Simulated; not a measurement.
Single-point calculation, with input and output: GaN

The run: single-point calculation of GaN (Fm-3m, 2 atoms in the cell). Method and program: DFT, r2SCAN, plane waves, PAW, no spin polarisation (unnamed code).

The structure derives from an entry of the Crystallography Open Database.

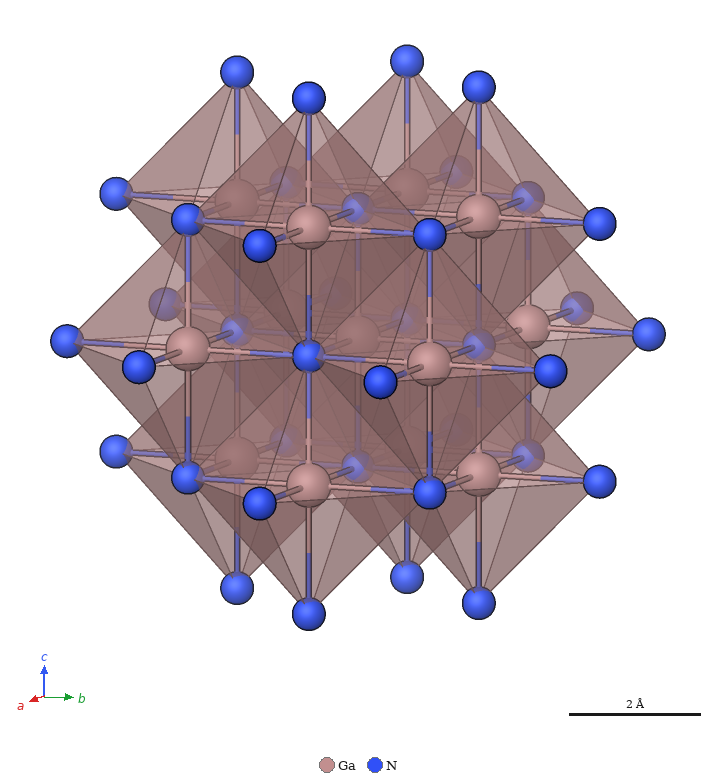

**Figure 1.** The structure as given in the input (polyhedral view of the cell 4 times as large as that of the calculation, set on its symmetry axes, seen slightly off an axis; polyhedra are completed across the faces of the cell).

## Summary

| quantity | value |
| --- | --- |
| outcome | converged |
| space group (tolerance 0.01 Å) | Fm-3m (225) |
| electrons treated | 18 |
| free energy | −4173.0368 eV |
| Fermi energy | 18.719 eV |
| gap on the k-point mesh | 2.36 eV |
| pressure | 61.03 GPa |
| largest force (length of the vector) | under 0.001 eV/Å |
| hardware | 4 threads of Intel Xeon @ 2.50GHz (Skylake/Cascade Lake), 189 GiB of memory available, shared host |
| wall time | 4.2 s (CPU time 11 s) |
| peak memory | 0.36 GiB |

## Notes

Settings chosen away from the usual ones: hamiltonian.pseudopotentials = {"kind": "paw", "source": "jth"}. Notes on the run: the cutoff is below the recommended one.

## Input
```yaml
crystal:
  lattice:
    - [0.0, 1.9925010849, 1.9925010849]
    - [1.9925010849, 0.0, 1.9925010849]
    - [1.9925010849, 1.9925010849, 0.0]
  atoms:
    - { symbol: Ga, position: [0.5, 0.5, 0.5] }
    - { symbol: "N", position: [0.0, 0.0, 0.0] }
basis:
  ecutwfc: 500
  ecutrho_ratio: 4
kpoints:
  mp_grid: { grid: [14, 14, 14] }
hamiltonian:
  xc: r2scan
  pseudopotentials: { kind: paw, source: jth }
scf:
  occupations: { method: gaussian, width: 0.05 }
output:
  forces: true
  stress: true
  write_density: true
  write_potential: true
  elf: true
  volumetric_format: npy
```

Command:
```bash
dft run input.yaml --threads 4 --pin off --max-ram 9216MiB --backend cpu --events-out ev --progress --plain --runs-dir out
```

## Log
```
Warning: basis.ecutwfc = 500 eV is below the records' recommended 3600 eV, and the density's cutoff is lower with it unless basis.ecutrho_ratio is high enough to keep the records' density cutoff: compare with a run at a higher cutoff
Warning: basis.ecutrho_ratio = 4 (ecutrho = 2000 eV) is below the records' recommended 14400 eV
Warning: [file] the checks of this Ga dataset prove no rule for summing its radial tables, as where they were carried onto another mesh than they were made on, and Gregory's rule is taken, under which a leading mesh point left out moves its sums only by what lay on the interval it spanned. That does not make them correct, and they differ from Quantum ESPRESSO's on this file; a re-export a fraction of a mesh step off can move them. hamiltonian.pseudopotentials.radial_quadrature: simpson_from_first_knot sums it by `pw.x`'s rule; on a PAW file no value gives `pw.x`'s numbers. What more to know: hamiltonian.pseudopotentials.radial_quadrature, in the input reference
Warning: [file] the checks of this N dataset prove no rule for summing its radial tables, as where they were carried onto another mesh than they were made on, and Gregory's rule is taken, under which a leading mesh point left out moves its sums only by what lay on the interval it spanned. That does not make them correct, and they differ from Quantum ESPRESSO's on this file; a re-export a fraction of a mesh step off can move them. hamiltonian.pseudopotentials.radial_quadrature: simpson_from_first_knot sums it by `pw.x`'s rule; on a PAW file no value gives `pw.x`'s numbers. What more to know: hamiltonian.pseudopotentials.radial_quadrature, in the input reference
Engine: dft, x86_64-unknown-linux-gnu
Pseudopotentials: kind: paw
Pseudopotential: Ga, paw, valence charge 13, recommended cutoff 3600 eV (normal), Ga.paw
Pseudopotential: N, paw, valence charge 5, recommended cutoff 1320 eV (normal), N.paw
Functional definition: r2SCAN
  parameter k0 = 0.174
  parameter k1 = 0.065
  parameter a1 = 4.9479
  exchange = r2scan_x(k0 = k0, k1 = k1, a1 = a1)
  correlation = r2scan_c
Crystal: 2 atoms, lattice volume = 15.821 Å³
Basis set: ecut = 500 eV, 411 PW (Γ), exchange–correlation on 96×96×96 points (64 copies of the dense FFT grid, shifted against one another)
Bands: 13, of which v1, the nominal top of the filled ones, is band 9 counted from 1 (8 counted from 0)
Symmetry: 48 space group operations
Space group: Fm-3m (ITA 225), of the structure as read, at distance tolerance 2.5e-5 Å
k-points: 104 of 2744
Non-local potential: Ga, projectors of the file, l = 0: 2, l = 1: 2, l = 2: 2
Non-local potential: N, projectors of the file, l = 0: 2, l = 1: 2
PAW form: soft (Blöchl's): semilocal exchange-correlation on the pseudo side does not see the compensation charge
PAW frozen core: Ga, regenerated for the run's functional (the file was generated under x = pbe(κ = 0.804, μ = 0.2195149727645171), c = pbe(β = 0.06672455060314922))
PAW frozen core: N, regenerated for the run's functional (the file was generated under x = pbe(κ = 0.804, μ = 0.2195149727645171), c = pbe(β = 0.06672455060314922))
PAW one-centre angular grid: Ga, 590 points (default); XC on 160 Gauss nodes
PAW one-centre angular grid: N, 302 points (default); XC on 160 Gauss nodes
Initial density: superposition of atomic densities (chi_scale 0.1, normalization cell, long waves kept (reshape's long-wave potential 0.00 eV rms))
Initial wavefunctions: pseudopotential atomic-orbital guess
Functional: x = r2scan, c = r2scan; τ floored in thin density (d = 2e-4 eV/Å³)
SCF iter   1: F=—  HF=-4173.182236 eV  |F-HF|=—  |Δ(HF+E_count)|=         —  Δρ=1.14e-1  dr2=1.91e0  dr2_τ=7.48e-1  ethr=3.10e-3  ⟨swp⟩=8.1  Hψ=10064  notcnv=0
preconditioner: auto → none  [insulator: Δε(μ)=3.395 eV  Ē_g=22.155 eV  σ=0.050 eV  W_gap=1.00  n_scr=8 (ndim 8)  ℏωp=39.6 eV  f_vac=0.000  D(μ)=0.00/eV (n_scr^D=0)  ε∞_Penn≈4.2]
SCF iter   2: F=—  HF=-4172.976047 eV  |F-HF|=—  |Δ(HF+E_count)|=   2.06e-1  Δρ=4.00e-2  dr2=8.76e-2  dr2_τ=2.40e-1  ethr=3.10e-3  ⟨swp⟩=2.5  Hψ=3546  notcnv=0
SCF iter   3: F=—  HF=-4173.023741 eV  |F-HF|=—  |Δ(HF+E_count)|=   4.77e-2  Δρ=1.70e-2  dr2=2.39e-2  dr2_τ=2.94e-3  ethr=4.86e-4  ⟨swp⟩=2.9  Hψ=2590  notcnv=0
SCF iter   4: F=—  HF=-4173.036695 eV  |F-HF|=—  |Δ(HF+E_count)|=   1.30e-2  Δρ=6.02e-3  dr2=2.12e-3  dr2_τ=3.18e-4  ethr=1.33e-4  ⟨swp⟩=2.5  Hψ=2486  notcnv=0
SCF iter   5: F=—  HF=-4173.036850 eV  |F-HF|=—  |Δ(HF+E_count)|=   1.55e-4  Δρ=9.93e-4  dr2=1.03e-4  dr2_τ=1.98e-5  ethr=1.18e-5  ⟨swp⟩=2.3  Hψ=2139  notcnv=0
SCF iter   6: F=—  HF=-4173.036822 eV  |F-HF|=—  |Δ(HF+E_count)|=   2.87e-5  Δρ=1.01e-4  dr2=7.85e-7  dr2_τ=1.84e-7  ethr=5.71e-7  ⟨swp⟩=2.8  Hψ=2201  notcnv=0
SCF iter   7: F=—  HF=-4173.036823 eV  |F-HF|=—  |Δ(HF+E_count)|=   8.05e-7  Δρ=2.33e-5  dr2=7.47e-8  dr2_τ=1.03e-8  ethr=5.56e-10  ⟨swp⟩=10.0  Hψ=10498  notcnv=0
SCF iter   8: F=-4173.036823 eV  HF=-4173.036823 eV  |F-HF|=9.14e-10  |Δ(HF+E_count)|=   7.76e-9  Δρ=3.12e-6  dr2=1.49e-9  dr2_τ=1.53e-10  ethr=4.15e-10  ⟨swp⟩=5.3  Hψ=7301  notcnv=0
SCF 1 converged in 8 iterations: F = -4173.036823 eV  dr2 = 1.49e-9
  greatest PAW one-centre occupation: 0.989 electrons in one spin orbital (limit 2), on the Ga atom at site 0 (counted from 0), in its partial waves of l = 2
SCF converged after 8 iterations
Free energy (F): -4173.036823 eV
Harris-Foulkes:  -4173.036823 eV  (|F-HF|=9.14e-10)
Internal energy: -4173.036823 eV  (E = F + TS)
E sigma→0 (E₀):  -4173.036823 eV
Fermi energy:    18.719110 eV
--- Per-component energies (eV) ---
  E_band       = 115.331696
  E_kinetic    = 306.629717
  E_local      = -1255.488907  (includes V_loc(G=0)·N_el)
  E_nonlocal   = 145.242914
  E_hartree    = 477.532332
  E_xc         = -116.689916
  E_vxc        = -158.194987  (∫ρ·V_xc dr)
  E_paw        = -1866.620207  (= ΣΔE_a)
  E_vpaw       = 113.311993  (= ΣTr[D̂ρ^β])
  E_aug_tail   = -0.000423  (compensation charges beyond the density's cutoff)
  E_vtau       = 8.766938  (kinetic-family band-sum trace: ∫τ·v_τ [+ j·A + Jᵃ·Aᵃ] dr)
  E_ewald      = -1862.970766
  E_core_change = -0.671566  (= ΣΔE_core)
  E_smearing   = -0.000000  (= −TS)
  E_closure    = 0.000000  (closes the sum)
  Σ components = -4173.036823   (vs F -4173.036823, Δ=0.00e0)
--- Forces (eV/Å), atoms counted from 1 ---
  atom   1  Ga     0.00000000     0.00000000     0.00000000
  atom   2  N     -0.00000000    -0.00000000    -0.00000000
  max |Σ_I F_I| component: 2.75e-29 eV/Å
--- Stress (GPa, compression-positive) ---
       61.032630      -0.000000       0.000000
       -0.000000      61.032630       0.000000
       -0.000000      -0.000000      61.032630
  P = ⅓ Tr σ = 61.0326 GPa (610.326 kbar)
--- Band table (eV; the first three rows and the last of 104) ---
  k-point 0: bands = ["-2.5291", "3.2027", "3.2027", "3.2027", "3.3222", "3.3222", "16.7433", "16.7433", "16.7433", "22.6095", "33.9712", "33.9712", "33.9712"]
  k-point 1: bands = ["-2.4089", "3.1936", "3.2109", "3.2109", "3.3073", "3.3073", "16.1604", "16.7694", "16.7694", "23.0610", "32.3792", "33.8902", "33.8902"]
  k-point 2: bands = ["-2.0546", "3.1667", "3.1960", "3.1960", "3.3038", "3.3038", "14.7864", "16.8457", "16.8457", "23.9645", "30.6422", "33.1455", "33.1455"]
  k-point 103: bands = ["0.4565", "3.0935", "3.1547", "3.2481", "3.6497", "6.1721", "10.4809", "11.5117", "12.5049", "24.4507", "29.2277", "30.4875", "30.6217"]
```

## File rho_z.tsv
```
# z_ang	rho[e/angstrom^3]
# format = dft-planar-average/11
# lattice	0.000000000	1.992501085	1.992501085
# lattice	1.992501085	0.000000000	1.992501085
# lattice	1.992501085	1.992501085	0.000000000
# sites	2
# site	31	1.992501085	1.992501085	1.992501085
# site	7	0.000000000	0.000000000	0.000000000
0.000000	8.749343e-1
0.117409	8.666985e-1
0.234819	8.380573e-1
0.352228	7.873011e-1
0.469637	7.336337e-1
0.587046	7.185948e-1
0.704456	7.838093e-1
0.821865	9.489444e-1
0.939274	1.203249e0
1.056683	1.505363e0
1.174093	1.792748e0
1.291502	1.999597e0
1.408911	2.075069e0
1.526320	1.999597e0
1.643730	1.792748e0
1.761139	1.505363e0
1.878548	1.203249e0
1.995957	9.489444e-1
2.113367	7.838093e-1
2.230776	7.185948e-1
2.348185	7.336337e-1
2.465594	7.873011e-1
2.583004	8.380573e-1
2.700413	8.666985e-1
```

## File v_z.tsv
```
# z_ang	v_es[eV]	v_tot[eV]
# format = dft-planar-average/11
# xc	r2scan
# density_cutoff_ev	2000
# datasets	Ga=:gregory:soft:shift=0	N=:gregory:soft:shift=0
# lattice	0.000000000	1.992501085	1.992501085
# lattice	1.992501085	0.000000000	1.992501085
# lattice	1.992501085	1.992501085	0.000000000
# sites	2
# site	31	1.992501085	1.992501085	1.992501085
# site	7	0.000000000	0.000000000	0.000000000
0.000000	5.619729e0	-9.073336e0
0.117409	6.036863e0	-8.607143e0
0.234819	7.086835e0	-7.421247e0
0.352228	8.425086e0	-5.909106e0
0.469637	9.564007e0	-4.597254e0
0.587046	9.960329e0	-3.949522e0
0.704456	9.441307e0	-4.031627e0
0.821865	8.244489e0	-4.692339e0
0.939274	6.750411e0	-5.726450e0
1.056683	5.196827e0	-6.886739e0
1.174093	3.856219e0	-7.814670e0
1.291502	2.982545e0	-8.335015e0
1.408911	2.685350e0	-8.493539e0
1.526320	2.982545e0	-8.335015e0
1.643730	3.856219e0	-7.814670e0
1.761139	5.196827e0	-6.886739e0
1.878548	6.750411e0	-5.726450e0
1.995957	8.244489e0	-4.692339e0
2.113367	9.441307e0	-4.031627e0
2.230776	9.960329e0	-3.949522e0
2.348185	9.564007e0	-4.597254e0
2.465594	8.425086e0	-5.909106e0
2.583004	7.086835e0	-7.421247e0
2.700413	6.036863e0	-8.607143e0
```

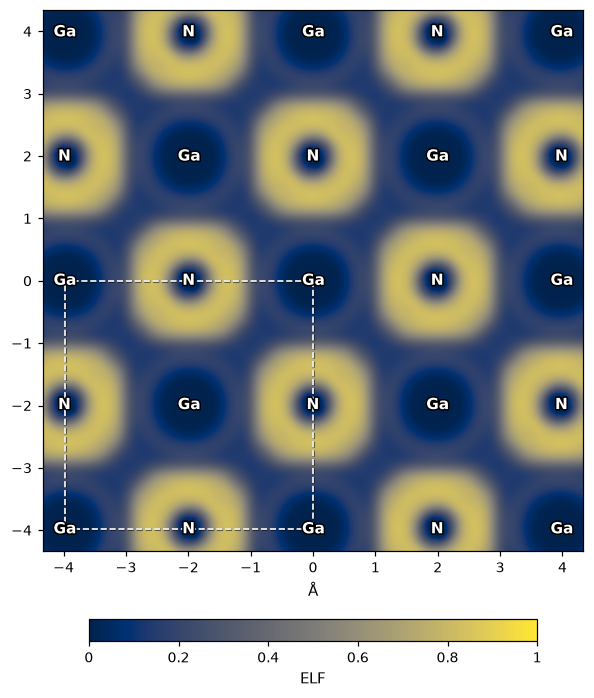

**Figure 2.** Electron localisation function on the (100) plane of the conventional cell. Atoms in the plane: Ga and N. Ga–N (1.99 Å): the ELF is about 0.35 at the midpoint. Core electrons are frozen (PAW), so the fields are smoothed inside the atomic spheres.

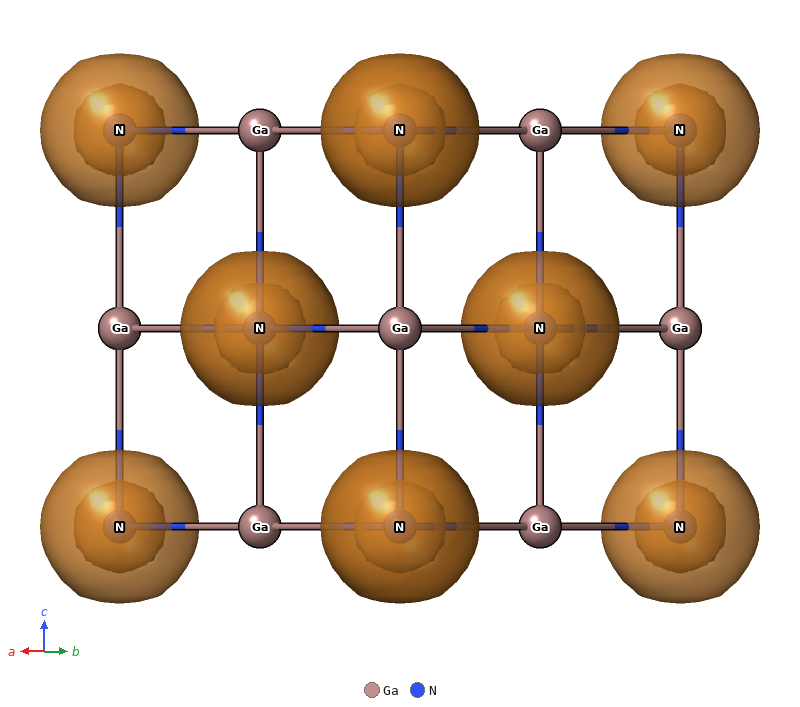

**Figure 3.** Isosurface of the electron localisation function at 0.75 (orange), seen along [110]. Only the valence region is drawn (cores and ρ < 0.01 e/Å³ removed). Sticks mark near contacts. The outline is the cell set on symmetry axes. Along the contacts the grid gives the following. Ga–N (1.99 Å): the ELF is about 0.35 at the midpoint.

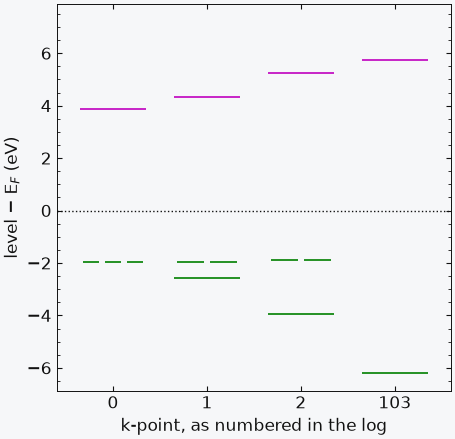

**Figure 4.** Kohn–Sham levels near the Fermi level (dotted) at the few k-points that the log prints; levels within 0.02 eV of each other stand side by side. Among these points the highest filled and lowest empty levels are 5.76 eV apart; the gap on the full mesh, 2.36 eV, has an edge at a point that isn't printed.
